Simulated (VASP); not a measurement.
## A VASP study of GeSb4Te7 (r2SCAN + rVV10): structure first, properties next

What structure and properties does r2SCAN + rVV10 give GeSb4Te7, and how near are they to the measured ones? The steps: full relaxation (r2SCAN + rVV10), second relaxation, density, ELF and potential (r2SCAN + rVV10), band structure (r2SCAN + rVV10), total and projected DOS (r2SCAN + rVV10) and vibrations at Γ (r2SCAN + rVV10). The start is a computed cell from the Materials Project.

Program: VASP 6.6.1. Level of theory: r2SCAN with rVV10; plane waves and PAW (Ge_d, Sb, Te). Results are calculated unless marked as measured.

The experiments to compare with:

“Multiple superconducting phases driven by pressure in the topological insulator GeSb4Te7” (2023, arxiv:2311.14472) reports for GeSb4Te7, trigonal layered 147 phase, by powder XRD (pulverised flux-grown single crystals, 300 K): lattice constant a (a, hexagonal cell) 4.23 Å; lattice constant c (c, hexagonal cell) 23.82 Å.

## (1) Set-up

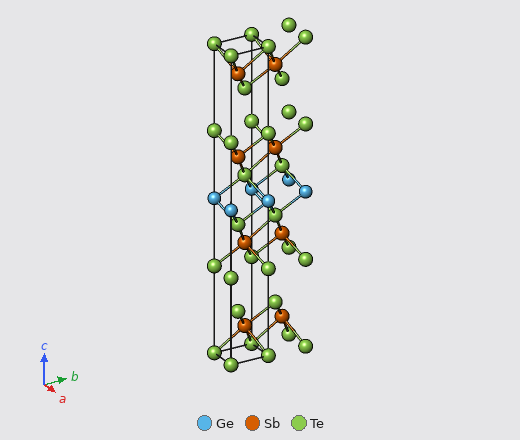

Start, viewed slightly off an axis; germanium blue, antimony orange, tellurium green. 1×2×1 cells are drawn. Bonds to atoms that aren't drawn are left out. Some periodic images of atoms are drawn too.

As a file:

```
Ge Sb Te
1.0
     4.28930    0.00000    0.00000
    -2.14465    3.71464    0.00000
     0.00000    0.00000   24.63778
Ge Sb Te
1 4 7
Direct
  0.00000 0.00000 0.50000
  0.66667 0.33333 0.91890
  0.33333 0.66667 0.34975
  0.33333 0.66667 0.08110
  0.66667 0.33333 0.65025
  0.33333 0.66667 0.84973
  0.66667 0.33333 0.15027
  0.00000 0.00000 0.71898
  0.66667 0.33333 0.43139
  0.33333 0.66667 0.56861
  0.00000 0.00000 0.00000
  0.00000 0.00000 0.28102
```

## (2) Full relaxation (r2SCAN + rVV10)

Properties are meant for the cell that this level of theory prefers, so cell and atoms are relaxed first (ISIF = 3) until forces and stress are small; EDIFFG sets the threshold. r2SCAN adds the kinetic-energy density, costs more than a GGA and is run with LASPH. LUSE_VDW switches on a nonlocal correlation term for dispersion.

Input file INCAR:

```
SYSTEM = GeSb4Te7
PREC = Accurate
ENCUT = 410
EDIFF = 1E-06
NELM = 100
ISMEAR = 0
SIGMA = 0.05
LREAL = .FALSE.
ALGO = Normal
METAGGA = R2SCAN
LUSE_VDW = .TRUE.
IVDW_NL = 2
BPARAM = 11.95
CPARAM = 0.0093
LASPH = .TRUE.
NBANDS = 50
LORBIT = 11
LWAVE = .FALSE.
LCHARG = .FALSE.
KPAR = 4
NCORE = 2
IBRION = 2
NSW = 60
ISIF = 3
EDIFFG = -0.01
```

Input file POSCAR:

```
GeSb4Te7
1.0
    4.2893002584      0.0000000000      0.0000000000
   -2.1446501292      3.7146429882      0.0000000000
    0.0000000000      0.0000000000     24.6377784500
Ge Sb Te
1 4 7
Direct
    0.0000000000      0.0000000000      0.5000000000
    0.6666666700      0.3333333300      0.9188986200
    0.3333333300      0.6666666700      0.3497515000
    0.3333333300      0.6666666700      0.0811013800
    0.6666666700      0.3333333300      0.6502485000
    0.3333333300      0.6666666700      0.8497318700
    0.6666666700      0.3333333300      0.1502681300
    0.0000000000      0.0000000000      0.7189782900
    0.6666666700      0.3333333300      0.4313943000
    0.3333333300      0.6666666700      0.5686057000
    0.0000000000      0.0000000000      0.0000000000
    0.0000000000      0.0000000000      0.2810217100
```

Input file KPOINTS:

```
Automatic mesh
0
Gamma
6 6 1
0 0 0
```

The projector-augmented-wave data sets are Ge_d, Sb and Te (PBE family, release 64).

Started as:

```sh
$ mpirun -np 8 vasp_std
```

Output:

```text
[banner, memory and clock lines left out]
running    8 mpi-ranks, on    1 nodes
 distrk:  each k-point on    2 cores,    4 groups
 distr:  one band on    2 cores,    1 groups

 POSCAR found type information on POSCAR GeSbTe
 POSCAR found :  3 types and      12 ions
|                                                                             |
|               ----> ADVICE to this user running VASP <----                  |
|                                                                             |
|     You have switched on vdW-DFT.                                           |
|     This routine was written and supplied by Jiri Klimes. We recommend      |
|     that you carefully read and cite the following publications:            |
|       J. Klimes, D.R. Bowler, A. Michelides                                 |
|          J. Phys.: Cond Matt. 22 022201 (2010)                              |
|       J. Klimes, D.R. Bowler, A. Michelides                                 |
|          Phys. Rev. B. 83, 195131 (2011)                                    |
|     and references therein.                                                 |
|                                                                             |

|                                                                             |
|               ----> ADVICE to this user running VASP <----                  |
|                                                                             |
|     You enforced a specific xc type in the INCAR file but a different       |
|     [... a line on the potential file left out ...]
|     I HOPE YOU KNOW WHAT YOU ARE DOING!                                     |
|                                                                             |

 LDA part: xc-table for (None), standard interpolation
 POSCAR, INCAR and KPOINTS ok, starting setup
 FFT: planning ... GRIDC
 FFT: planning ... GRID_SOFT
 FFT: planning ... GRID
 WAVECAR not read
 entering main loop
       N       E                     dE             d eps       ncg     rms          rms(c)
Total rVV10 correction in eV:      2.1457669   116.5574382
Total rVV10 correction in eV:      2.1457669   116.5574382
Total rVV10 correction in eV:      2.1457669   116.5574382
Total rVV10 correction in eV:      2.1457669   116.5574382
DAV:   1     0.239827809582E+03    0.23983E+03   -0.24673E+04   726   0.133E+03
DAV:   2    -0.225342251018E+03   -0.46517E+03   -0.44204E+03   756   0.270E+02
DAV:   3    -0.300227316201E+03   -0.74885E+02   -0.71322E+02   844   0.114E+02
DAV:   4    -0.304803227150E+03   -0.45759E+01   -0.44758E+01   840   0.299E+01
DAV:   5    -0.304961447251E+03   -0.15822E+00   -0.15761E+00  1012   0.578E+00    0.114E+01
Total rVV10 correction in eV:      2.1508737   116.5574379
Total rVV10 correction in eV:      2.1508737   116.5574379
Total rVV10 correction in eV:      2.1508737   116.5574379
Total rVV10 correction in eV:      2.1508737   116.5574379
DAV:   6    -0.293667460493E+03    0.11294E+02   -0.26174E+00   896   0.775E+00    0.905E+00
Total rVV10 correction in eV:      2.1772360   116.5574379
Total rVV10 correction in eV:      2.1772360   116.5574379
Total rVV10 correction in eV:      2.1772360   116.5574379
Total rVV10 correction in eV:      2.1772360   116.5574379
DAV:   7    -0.293863839245E+03   -0.19638E+00   -0.10743E+00   866   0.478E+00    0.205E+00
Total rVV10 correction in eV:      2.1800794   116.5574378
Total rVV10 correction in eV:      2.1800794   116.5574378
Total rVV10 correction in eV:      2.1800794   116.5574378
Total rVV10 correction in eV:      2.1800794   116.5574378
DAV:   8    -0.293794509970E+03    0.69329E-01   -0.42511E-01   936   0.352E+00    0.138E+00
Total rVV10 correction in eV:      2.1779048   116.5574379
Total rVV10 correction in eV:      2.1779048   116.5574379
Total rVV10 correction in eV:      2.1779048   116.5574379
Total rVV10 correction in eV:      2.1779048   116.5574379
DAV:   9    -0.293784534612E+03    0.99754E-02   -0.74725E-02   846   0.150E+00    0.991E-01
Total rVV10 correction in eV:      2.1788727   116.5574379
Total rVV10 correction in eV:      2.1788727   116.5574379
Total rVV10 correction in eV:      2.1788727   116.5574379
Total rVV10 correction in eV:      2.1788727   116.5574379
DAV:  10    -0.293785889323E+03   -0.13547E-02   -0.27811E-02   864   0.510E-01    0.697E-01
Total rVV10 correction in eV:      2.1804025   116.5574379
Total rVV10 correction in eV:      2.1804025   116.5574379
Total rVV10 correction in eV:      2.1804025   116.5574379
Total rVV10 correction in eV:      2.1804025   116.5574379
DAV:  11    -0.293786262739E+03   -0.37342E-03   -0.24168E-03  1030   0.316E-01    0.223E-01
Total rVV10 correction in eV:      2.1820996   116.5574379
Total rVV10 correction in eV:      2.1820996   116.5574379
Total rVV10 correction in eV:      2.1820996   116.5574379
Total rVV10 correction in eV:      2.1820996   116.5574379
DAV:  12    -0.293786339433E+03   -0.76694E-04   -0.18446E-03   920   0.242E-01    0.115E-01
Total rVV10 correction in eV:      2.1820547   116.5574379
Total rVV10 correction in eV:      2.1820547   116.5574379
Total rVV10 correction in eV:      2.1820547   116.5574379
Total rVV10 correction in eV:      2.1820547   116.5574379
DAV:  13    -0.293786337053E+03    0.23803E-05   -0.47018E-04   846   0.889E-02    0.771E-02
Total rVV10 correction in eV:      2.1820837   116.5574379
Total rVV10 correction in eV:      2.1820837   116.5574379
Total rVV10 correction in eV:      2.1820837   116.5574379
Total rVV10 correction in eV:      2.1820837   116.5574379
DAV:  14    -0.293786340572E+03   -0.35197E-05   -0.54755E-05   976   0.296E-02    0.756E-02
Total rVV10 correction in eV:      2.1823518   116.5574379
Total rVV10 correction in eV:      2.1823518   116.5574379
Total rVV10 correction in eV:      2.1823518   116.5574379
Total rVV10 correction in eV:      2.1823518   116.5574379
DAV:  15    -0.293786343058E+03   -0.24859E-05   -0.11789E-05   860   0.168E-02    0.315E-02
Total rVV10 correction in eV:      2.1824365   116.5574379
Total rVV10 correction in eV:      2.1824365   116.5574379
Total rVV10 correction in eV:      2.1824365   116.5574379
Total rVV10 correction in eV:      2.1824365   116.5574379
DAV:  16    -0.293786340880E+03    0.21785E-05   -0.35726E-06   800   0.100E-02    0.181E-02
Total rVV10 correction in eV:      2.1824449   116.5574379
Total rVV10 correction in eV:      2.1824449   116.5574379
Total rVV10 correction in eV:      2.1824449   116.5574379
Total rVV10 correction in eV:      2.1824449   116.5574379
DAV:  17    -0.293786340307E+03    0.57301E-06   -0.28382E-06   630   0.539E-03
Total rVV10 correction in eV:      2.1824765   116.5574379
[...]
trial: gam= 0.00000 g(F)=  0.663E-03 g(S)=  0.363E-01 ort = 0.000E+00 (trialstep = 0.100E+01)
 search vector abs. value=  0.370E-01
 bond charge predicted
       N       E                     dE             d eps       ncg     rms          rms(c)
Total rVV10 correction in eV:      2.1818953   116.5574379
Total rVV10 correction in eV:      2.1818953   116.5574379
Total rVV10 correction in eV:      2.1818953   116.5574379
Total rVV10 correction in eV:      2.1818953   116.5574379
DAV:   1    -0.293888892110E+03   -0.10255E+00   -0.21405E+00   908   0.829E+00    0.219E+00
Total rVV10 correction in eV:      2.1674543   116.5574392
Total rVV10 correction in eV:      2.1674543   116.5574392
Total rVV10 correction in eV:      2.1674543   116.5574392
Total rVV10 correction in eV:      2.1674543   116.5574392
DAV:   2    -0.293825500371E+03    0.63392E-01   -0.13527E-01   920   0.243E+00    0.101E+00
Total rVV10 correction in eV:      2.1557639   116.5574392
Total rVV10 correction in eV:      2.1557639   116.5574392
Total rVV10 correction in eV:      2.1557639   116.5574392
Total rVV10 correction in eV:      2.1557639   116.5574392
DAV:   3    -0.293800024865E+03    0.25476E-01   -0.41135E-02   920   0.115E+00    0.335E-01
Total rVV10 correction in eV:      2.1524771   116.5574392
Total rVV10 correction in eV:      2.1524771   116.5574392
Total rVV10 correction in eV:      2.1524771   116.5574392
Total rVV10 correction in eV:      2.1524771   116.5574392
DAV:   4    -0.293797620966E+03    0.24039E-02   -0.37359E-03   854   0.286E-01    0.202E-01
Total rVV10 correction in eV:      2.1511433   116.5574392
Total rVV10 correction in eV:      2.1511433   116.5574392
Total rVV10 correction in eV:      2.1511433   116.5574392
Total rVV10 correction in eV:      2.1511433   116.5574392
DAV:   5    -0.293797195072E+03    0.42589E-03   -0.10638E-03   878   0.178E-01    0.160E-01
Total rVV10 correction in eV:      2.1497332   116.5574392
Total rVV10 correction in eV:      2.1497332   116.5574392
Total rVV10 correction in eV:      2.1497332   116.5574392
Total rVV10 correction in eV:      2.1497332   116.5574392
DAV:   6    -0.293797027302E+03    0.16777E-03   -0.73890E-04   834   0.146E-01    0.593E-02
Total rVV10 correction in eV:      2.1491809   116.5574392
Total rVV10 correction in eV:      2.1491809   116.5574392
Total rVV10 correction in eV:      2.1491809   116.5574392
Total rVV10 correction in eV:      2.1491809   116.5574392
DAV:   7    -0.293797045669E+03   -0.18367E-04   -0.18080E-04   936   0.533E-02    0.300E-02
Total rVV10 correction in eV:      2.1491330   116.5574392
Total rVV10 correction in eV:      2.1491330   116.5574392
Total rVV10 correction in eV:      2.1491330   116.5574392
Total rVV10 correction in eV:      2.1491330   116.5574392
DAV:   8    -0.293797042629E+03    0.30392E-05   -0.13058E-05   830   0.237E-02    0.169E-02
Total rVV10 correction in eV:      2.1491645   116.5574392
Total rVV10 correction in eV:      2.1491645   116.5574392
Total rVV10 correction in eV:      2.1491645   116.5574392
Total rVV10 correction in eV:      2.1491645   116.5574392
DAV:   9    -0.293797036155E+03    0.64739E-05   -0.12433E-05   912   0.230E-02    0.557E-03
Total rVV10 correction in eV:      2.1491637   116.5574392
Total rVV10 correction in eV:      2.1491637   116.5574392
Total rVV10 correction in eV:      2.1491637   116.5574392
Total rVV10 correction in eV:      2.1491637   116.5574392
DAV:  10    -0.293797035964E+03    0.19149E-06   -0.37076E-06   702   0.700E-03
Total rVV10 correction in eV:      2.1491697   116.5574392
Total rVV10 correction in eV:      2.1491697   116.5574392
Total rVV10 correction in eV:      2.1491697   116.5574392
Total rVV10 correction in eV:      2.1491697   116.5574392
Total rVV10 correction in eV:      2.1491626   116.5574392
Total rVV10 correction in eV:      2.1491626   116.5574392
Total rVV10 correction in eV:      2.1491626   116.5574392
Total rVV10 correction in eV:      2.1491626   116.5574392
   2 F= -.29379704E+03 E0= -.29379704E+03  d E =-.106957E-01
[... from here on, the cycles between the ionic steps are left out ...]
   3 F= -.29379950E+03 E0= -.29379950E+03  d E =-.131628E-01
   4 F= -.29379950E+03 E0= -.29379950E+03  d E =-.131561E-01
   5 F= -.29380229E+03 E0= -.29380229E+03  d E =-.279271E-02
   6 F= -.29380348E+03 E0= -.29380348E+03  d E =-.397970E-02
   7 F= -.29380463E+03 E0= -.29380463E+03  d E =-.115053E-02
   8 F= -.29380646E+03 E0= -.29380646E+03  d E =-.298004E-02
   9 F= -.29380741E+03 E0= -.29380741E+03  d E =-.950506E-03
  10 F= -.29380779E+03 E0= -.29380779E+03  d E =-.133125E-02
  11 F= -.29380835E+03 E0= -.29380835E+03  d E =-.563277E-03
  12 F= -.29380977E+03 E0= -.29380977E+03  d E =-.198242E-02
  13 F= -.29381136E+03 E0= -.29381136E+03  d E =-.357675E-02
  14 F= -.29380939E+03 E0= -.29380939E+03  d E =-.160575E-02
  15 F= -.29381152E+03 E0= -.29381152E+03  d E =-.373245E-02
  16 F= -.29381234E+03 E0= -.29381234E+03  d E =-.824610E-03
  17 F= -.29381235E+03 E0= -.29381235E+03  d E =-.825822E-03
  18 F= -.29381266E+03 E0= -.29381266E+03  d E =-.316082E-03
  19 F= -.29381267E+03 E0= -.29381267E+03  d E =-.322548E-03
  20 F= -.29381274E+03 E0= -.29381274E+03  d E =-.692494E-04
  21 F= -.29381289E+03 E0= -.29381289E+03  d E =-.220993E-03
  22 F= -.29381296E+03 E0= -.29381296E+03  d E =-.292222E-03
  23 F= -.29381297E+03 E0= -.29381297E+03  d E =-.302567E-03
  24 F= -.29381300E+03 E0= -.29381300E+03  d E =-.330134E-04
  25 F= -.29381307E+03 E0= -.29381307E+03  d E =-.102762E-03
  26 F= -.29381308E+03 E0= -.29381308E+03  d E =-.110117E-03
  27 F= -.29381310E+03 E0= -.29381310E+03  d E =-.129726E-03
  28 F= -.29381310E+03 E0= -.29381310E+03  d E =-.129410E-03
  29 F= -.29381311E+03 E0= -.29381311E+03  d E =-.135660E-04
 ZBRENT: can't locate minimum, use default step
 trial-energy change:   -0.000014  1 .order   -0.000014   -0.000015   -0.000013
 step:   1.1451(harm=  2.5558)  dis= 0.00115  next Energy=  -293.813165 (dE=-0.652E-04)
 bond charge predicted
       N       E                     dE             d eps       ncg     rms          rms(c)
Total rVV10 correction in eV:      2.1312395   116.5574375
Total rVV10 correction in eV:      2.1312395   116.5574375
Total rVV10 correction in eV:      2.1312395   116.5574375
Total rVV10 correction in eV:      2.1312395   116.5574375
DAV:   1    -0.293813141189E+03   -0.27317E-04   -0.10323E-03   722   0.125E-01    0.229E-02
Total rVV10 correction in eV:      2.1311143   116.5574375
Total rVV10 correction in eV:      2.1311143   116.5574375
Total rVV10 correction in eV:      2.1311143   116.5574375
Total rVV10 correction in eV:      2.1311143   116.5574375
DAV:   2    -0.293813141560E+03   -0.37093E-06   -0.62416E-05   896   0.399E-02    0.131E-02
Total rVV10 correction in eV:      2.1310418   116.5574375
Total rVV10 correction in eV:      2.1310418   116.5574375
Total rVV10 correction in eV:      2.1310418   116.5574375
Total rVV10 correction in eV:      2.1310418   116.5574375
DAV:   3    -0.293813140138E+03    0.14225E-05   -0.93646E-06   864   0.151E-02    0.677E-03
Total rVV10 correction in eV:      2.1309865   116.5574375
Total rVV10 correction in eV:      2.1309865   116.5574375
Total rVV10 correction in eV:      2.1309865   116.5574375
Total rVV10 correction in eV:      2.1309865   116.5574375
DAV:   4    -0.293813139388E+03    0.75028E-06   -0.18325E-06   520   0.779E-03
Total rVV10 correction in eV:      2.1309193   116.5574375
Total rVV10 correction in eV:      2.1309193   116.5574375
Total rVV10 correction in eV:      2.1309193   116.5574375
Total rVV10 correction in eV:      2.1309193   116.5574375
Total rVV10 correction in eV:      2.1309496   116.5574375
Total rVV10 correction in eV:      2.1309496   116.5574375
Total rVV10 correction in eV:      2.1309496   116.5574375
Total rVV10 correction in eV:      2.1309496   116.5574375
  30 F= -.29381314E+03 E0= -.29381314E+03  d E =-.391602E-04
 curvature:  -0.98 expect dE=-0.115E-04 dE for cont linesearch -0.483E-05
 trial: gam=-0.12884 g(F)=  0.868E-05 g(S)=  0.302E-05 ort = 0.177E-04 (trialstep = 0.458E+00)
 search vector abs. value=  0.819E-05
 reached required accuracy - stopping structural energy minimisation
```

Run time: 46 min. Hardware: 8 MPI ranks of AMD EPYC 7R43, shared host; peak memory 4.6 GiB; 5.8 h of CPU time.

Lines that name or quote the potential files are left out of all logs, and their timing lines are given in words.

[end of part 1 of 7]

[Lines on the potential files, build, host, timing and source positions are cut from VASP's logs without a mark.]

[Logs are printed without paths, hosts, clocks, repeated set-up lines and the standing remarks that a program may print on its own settings, such as how far it seeks lower states.]

[Hosts, paths, dates, database ids (printed as entryN), source tags and the programs' standing remarks are cut or masked in the printed files.]

[A measured line is paired with the nearest computed mode of its activity, which favours agreement.]

[In band tables of VASP the shares of atoms and orbitals are scaled to a sum of 1 inside the atoms' spheres.]
